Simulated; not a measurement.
# Angle-resolved view of bilayer T-MgI2, part 3 of 3

Wanted: the bands by layer, the work function or ionisation potential, and valence spectra of bilayer T-MgI2.

DFT, PBEsol, plane-wave PAW, default files, scalar-relativistic (the session's first sound run).

So far, gap on the k-mesh (eV): step 2 (the crystal that the slab is cut from) 3.44.

### Step 4. Bands by layer (continued)

Regions along c: top from 15.1 to 21.5 Å, middle from 10.2 to 15.1 Å.

States with weight above 0.08 nearest the zero at K of the zone, within the window kept, -3.7 to 7.2 eV (levels that the program groups as degenerate share a row):

```
E (eV)  weight, total  weight, top  weight, middle
 -3.35           1.00         0.26            0.47
 -3.19           1.00         0.34            0.32
 -2.79           2.00         0.48            1.04
 -2.43           2.00         0.74            0.52
 -2.15           1.00         0.31            0.38
 -1.88           1.00         0.26            0.49
 -1.06           2.00         0.69            0.61
 -0.52           2.00         0.56            0.89
  4.13           1.00         0.33            0.34
  4.81           1.00         0.38            0.23
```

States with weight above 0.08 nearest the zero at Γ of the zone, within the window kept, -3.7 to 7.2 eV (levels that the program groups as degenerate share a row):

```
E (eV)  weight, total  weight, top  weight, middle
 -3.46           1.00         0.29            0.41
 -2.82           1.00         0.40            0.21
 -1.08           1.00         0.35            0.31
 -0.42           2.00         0.36            1.27
 -0.30           2.00         0.63            0.74
 -0.11           1.00         0.29            0.42
 -0.08           2.00         0.76            0.48
  0.00           2.00         0.50            0.99
  3.93           1.00         0.31            0.37
  4.48           1.00         0.41            0.17
```

States with weight above 0.08 nearest the zero at M of the zone, within the window kept, -3.7 to 7.2 eV (levels that the program groups as degenerate share a row):

```
E (eV)  weight, total  weight, top  weight, middle
 -3.17           1.00         0.36            0.29
 -2.86           1.00         0.31            0.38
 -1.75           1.00         0.29            0.41
 -1.38           1.00         0.22            0.55
 -1.21           1.00         0.39            0.23
 -1.20           1.00         0.33            0.33
 -0.76           1.00         0.26            0.48
 -0.66           1.00         0.34            0.33
 -0.60           1.00         0.34            0.32
 -0.39           1.00         0.24            0.52
```

The largest force component on a free atom is 0.083 eV/Å. The relaxation held a dispersion term that this run leaves out, so the two needn't agree; the term doesn't enter the levels.

### Step 5. With spin–orbit coupling

This step: DFT, PBEsol, plane-wave PAW, default files, with spin-orbit coupling.

Spin–orbit coupling splits and shifts levels of heavy atoms, so the bands are solved again with spinors.

File input.yaml:

```yaml
crystal:
  lattice:
    - [4.1400000002, 0.0, 0.0]
    - [-2.0700000001, 3.5853451718, 0.0]
    - [0.0, 0.0, 25.32]
  atoms:
    - { symbol: I, position: [0.3333333333, 0.6666666667, 0.6928535988] }
    - { symbol: Mg, position: [0.0, 0.0, 0.6277440155] }
    - { symbol: I, position: [0.6666666667, 0.3333333333, 0.5628321555] }
    - { symbol: I, position: [0.3333333333, 0.6666666667, 0.4371678445] }
    - { symbol: Mg, position: [0.0, 0.0, 0.3722559845] }
    - { symbol: I, position: [0.6666666667, 0.3333333333, 0.3071464012] }
kpoints:
  mp_grid: { grid: [6, 6, 1] }
  band_path:
    path:
      - [0.3333333333333, 0.3333333333333, 0.0]
      - [0.0, 0.0, 0.0]
      - [0.5, 0.0, 0.0]
      - [0.3333333333333, 0.3333333333333, 0.0]
    npoints: 20
scf:
  occupations: { method: fermi_dirac, width: 0.02 }
  n_extra_bands: 24
hamiltonian:
  xc: pbesol
  pseudopotentials: { kind: paw_fr }
output:
  forces: true
  write_potential: true
  volumetric_format: []
  fatbands: true
magnetization:
  noncollinear: true
  spin_orbit: true
```

Launch:

```bash
> dft run input.yaml --threads 4 --pin off --max-ram 10240MiB --backend cpu --events-out ev --progress --plain --runs-dir out
```

Numbers of over 12 decimals in the logs are rounded to 6 here.

What it wrote:

```text
[...]
non-collinear run that drives no moment, with spin-orbit: no starting moment large enough to seed its density (crystal.atoms[].spin), no starting occupations that ask for one, no magnetisation constraint and no magnetic field, so the semilocal B_xc is pinned to zero
Crystal: 6 atoms, lattice volume = 375.833 Å³
Basis set: ecut = 420 eV, 7225 PW (Γ), exchange–correlation on 60×60×360 points (8 copies of the dense FFT grid, shifted against one another)
Bands: 112, of which v1, the nominal top of the filled ones, is band 88 counted from 1 (87 counted from 0)
Symmetry: 12 space group operations + 12 with time reversal
[...]
k-points: 7 of 36
Projection manifold: j_resolved (fully-relativistic pseudo-atomic orbitals)
[...]
SCF iter   1: F=—  HF=-33571.839701 eV  |F-HF|=—  |Δ(HF+E_count)|=         —  Δρ=1.20e-2  dr2=9.74e-1  dr2_m=0.00e0 (ungated)  ethr=1.17e-3  |M|=0.00e0 ∫|m|=0.00e0 μB  |m|>n=0.0e0 m-floor=0.0e0 τ_xc=0.0e0  β_m=0.30  ⟨swp⟩=4.0  Hψ=2981  notcnv=0
[...]
spin=Noncollinear: Resta preconditioning applied to the charge; magnetization (m_x, m_y, m_z) channels mix plain (no charge-response kernel on spin).
SCF iter   2: F=—  HF=-33571.654958 eV  |F-HF|=—  |Δ(HF+E_count)|=   1.85e-1  Δρ=8.46e-3  dr2=4.34e-1  dr2_m=0.00e0 (ungated)  ethr=1.11e-3  |M|=0.00e0 ∫|m|=0.00e0 μB  |m|>n=0.0e0 m-floor=0.0e0 τ_xc=0.0e0  β_m=0.60  ⟨swp⟩=3.7  Hψ=503  notcnv=0
[...]
SCF iter   8: F=-33571.539427 eV  HF=-33571.539427 eV  |F-HF|=2.64e-8  |Δ(HF+E_count)|=   1.46e-7  Δρ=3.26e-6  dr2=8.30e-8  dr2_m=0.00e0 (ungated)  ethr=1.14e-10  |M|=0.00e0 ∫|m|=0.00e0 μB  |m|>n=0.0e0 m-floor=0.0e0 τ_xc=0.0e0  ⟨swp⟩=15.9  Hψ=3281  notcnv=0
SCF 1 converged in 8 iterations: F = -33571.539427 eV  dr2 = 8.30e-8
[...]
SCF converged after 8 iterations
Magnetization: |M| = 0.0000 μB,  M = (+0.0000, +0.0000, +0.0000) μB
Absolute magnetization: 0.0000 μB (∫|m|)
  site 0: m = (+0.0000, +0.0000, +0.0000) μB, |m| = 0.0000 μB  (R = 1.20 Å)
  site 1: m = (+0.0000, +0.0000, +0.0000) μB, |m| = 0.0000 μB  (R = 1.20 Å)
  site 2: m = (+0.0000, +0.0000, +0.0000) μB, |m| = 0.0000 μB  (R = 1.20 Å)
  site 3: m = (+0.0000, +0.0000, +0.0000) μB, |m| = 0.0000 μB  (R = 1.20 Å)
  site 4: m = (+0.0000, +0.0000, +0.0000) μB, |m| = 0.0000 μB  (R = 1.20 Å)
  site 5: m = (+0.0000, +0.0000, +0.0000) μB, |m| = 0.0000 μB  (R = 1.20 Å)
Free energy (F): -33571.539427 eV
[...]
Internal energy: -33571.539427 eV  (E = F + TS)
E sigma→0 (E₀):  -33571.539427 eV
Fermi energy:    1.657692 eV
[...]
--- Forces (eV/Å), atoms counted from 1 ---
  atom   1  I      0.00000000     0.00000000     0.09410812
  atom   2  Mg     0.00000000    -0.00000000     0.03734778
  atom   3  I      0.00000000    -0.00000000     0.03189970
  atom   4  I      0.00000000     0.00000000    -0.03189970
  atom   5  Mg    -0.00000000     0.00000000    -0.03734778
  atom   6  I     -0.00000000    -0.00000000    -0.09410812
  max |Σ_I F_I| component: 1.39e-17 eV/Å
--- Band table (eV; the first three rows and the last of 7) ---
  k-point 0: bands = [... 84 lower, -0.0430, -0.0430, 0.0414, 0.0414, 3.6179, 3.6179, 4.1625, 4.1625, ... 20 higher]
  k-point 1: bands = [... 84 lower, -0.3311, -0.3311, -0.0438, -0.0438, 4.3501, 4.3501, 4.5076, 4.5076, ... 20 higher]
  k-point 2: bands = [... 84 lower, -0.5562, -0.5562, -0.3280, -0.3280, 3.6151, 3.6151, 3.8544, 3.8544, ... 20 higher]
  k-point 6: bands = [... 84 lower, -0.9064, -0.9064, -0.7071, -0.7071, 3.8075, 3.8075, 4.4812, 4.4812, ... 20 higher]
```

The job ended after 2.5 min (4 threads of Intel Xeon Platinum 8488C (Sapphire Rapids), shared host; peak memory 3.7 GiB; 10 min of CPU time).

Numbers from this step:

* free energy: -33571.5394 eV
* Fermi energy: 1.658 eV
* gap on the k-mesh: 3.255 eV
* gap on the path: 3.255 eV
* least direct gap on the path: 3.577 eV
* valence top on path: 0 eV
* ionisation potential, upper face: 6.037 eV
* upper vacuum level less the lowest empty level (Kohn–Sham affinity): 2.782 eV
* ionisation potential, lower face: 6.037 eV

Electronic bands along the path, in eV, zero at the valence-band maximum; v1 is the highest filled band, c1 the lowest empty one:

```
point     v4     v3     v2     v1
    K  -0.95  -0.95  -0.75  -0.75
    Γ  -0.08  -0.08   0.00   0.00
    M  -0.67  -0.67  -0.58  -0.58
    K  -0.95  -0.95  -0.75  -0.75
```

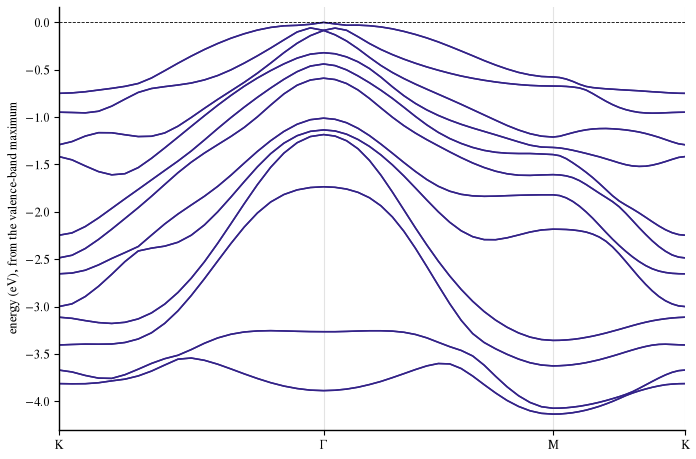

Electronic bands along the path.

The two runs compared:

```
                                                                quantity  this run  base run  difference
                                   ionisation potential, upper face (eV)    6.0367    6.4056      -0.369
upper vacuum level less the lowest empty level (Kohn–Sham affinity) (eV)    2.7822    2.7933     -0.0111
                                                  gap on the k-mesh (eV)    3.2546    3.6123      -0.358
```

One result that differs is the gap on the k-mesh, 3.25 eV against 3.61 eV.

### Step 6. Results

```
ionisation potential          : 6.41 eV
electron affinity (Kohn–Sham) : 2.79 eV
```

What this shows: The valence top of bilayer T-MgI2 lies 6.41 eV below the vacuum and the lowest empty level 2.79 eV without spin–orbit coupling (6.04 and 2.78 eV with it). The gap on the path is indirect, from a point between K and Γ to M. The scalar-relativistic gap is 0.18 eV wider than in the crystal as given, the usual direction, since the bands that disperse along the stacking narrow in few sheets; relaxation of the sheet may add to it. At 21.2 eV the valence spectrum has its highest listed peaks within 9.75 eV at 0.6 eV (I 5p) and 2.9 eV (I 5p). At 1486.7 eV the valence spectrum has its highest listed peaks within 13 eV at 0.6 eV (I 5p), 2.9 eV (I 5p) and 11.3 eV (I 5s). The shell named is the one with most of the intensity, cross sections included, not always the one with most states there. In the main run, from 1486.7 eV towards hard X-rays the I 5s share grows by 15 points, as its cross section falls more slowly with photon energy than those of the shells it gains on. With spin-orbit coupling on, the ionisation potential moves from 6.41 to 6.04 eV. The in-plane lattice is the parent's, not this functional's own, and band edges are sensitive to such strain. The affinity uses the Kohn–Sham gap, which is too small, so the true affinity is lower and the true ionisation potential usually higher.

[Logs are printed without paths, hosts, clocks, repeated set-up lines and the standing remarks that a program may print on its own settings, such as how far it seeks lower states.]

[Hosts, paths, dates, database ids (printed as entryN), source tags and the programs' standing remarks are cut or masked in the printed files.]

[Maps of the electrostatic potential energy from the program leave out the sawtooth potential of an applied field or a dipole correction, so their vacuum need not be flat; work functions include it.]
